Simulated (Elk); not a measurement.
BaF2 (Fm-3m): least direct gap against volume

The cell of BaF2 (Fm-3m) is scaled evenly and the response computed anew at each volume, on one mesh. The atoms keep their fractional positions.

It takes space group Fm-3m (No. 225, cubic). Conventional cell: a = 6.200 Å, b = 6.200 Å, c = 6.200 Å, α = 90.00°, β = 90.00°, γ = 90.00°. Ba on site a is surrounded by 8 F at 2.68 Å. F on site c is surrounded by 4 Ba at 2.68 Å.

Method: Elk 11.2.3 (patched build), PBE, independent particles, k-mesh 8×8×8, Lorentzian half width 0.15 eV.

Launch of the response step: `OMP_NUM_THREADS=4 elk`. The series took 1.8 min in all, its band step included, on 4 threads of Arm Neoverse V1 (shared host).

| V/V₀ | V (Å³, primitive cell) | least direct gap (eV) |
| --- | --- | --- |
| 0.94 | 56.01 | ? |
| 0.96 | 57.20 | 7.171 |
| 0.98 | 58.39 | 7.063 |
| 1.00 | 59.58 | 6.958 |
| 1.02 | 60.78 | 6.857 |
| 1.04 | 61.97 | 6.759 |
| 1.06 | 63.16 | 6.663 |

For small changes the quantity should be close to linear in ln V.

Working, on the rows shown:

| x = ln(V/V₀) | y = least direct gap |
| --- | --- |
| -0.040822 | 7.171 |
| -0.0202027 | 7.063 |
| 0 | 6.958 |
| 0.0198026 | 6.857 |
| 0.0392207 | 6.759 |
| 0.0582689 | 6.663 |

Means: x̄ = 0.0093779, ȳ = 6.9118. Σ(x − x̄)(y − ȳ) = -0.03521, Σ(x − x̄)² = 0.006873. Slope = -0.03521 / 0.006873 = -5.124; intercept = ȳ − slope · x̄ = 6.9599. The line misses the rows shown by at most 0.002 eV.

**Question.** Predict the last column of the withheld row from the fit.

**Answer.** At x = -0.061875 the line gives y = 7.2769 eV. The run gave 7.272 eV, so the extrapolation is off by 0.0049 eV, 0.8 % of the range in the table.

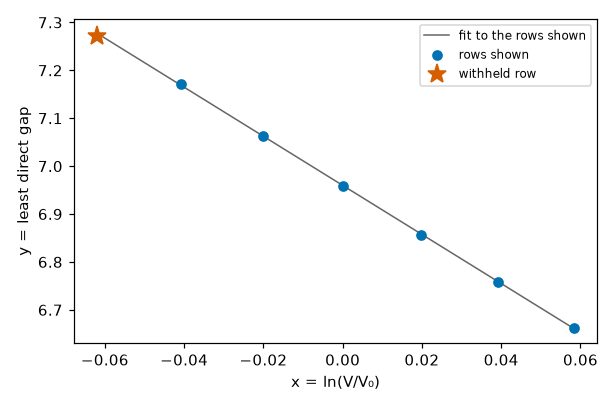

Between the rows on either side of x = 0 the slope is (6.857 − 7.063) / (0.019803 − (-0.020203)) = -5.149. That is a volume deformation potential of -5.1 eV: the least direct gap on this mesh widens by 51 meV for each per cent of compression. PBE gaps are as a rule too small. Spin-orbit coupling is left out.
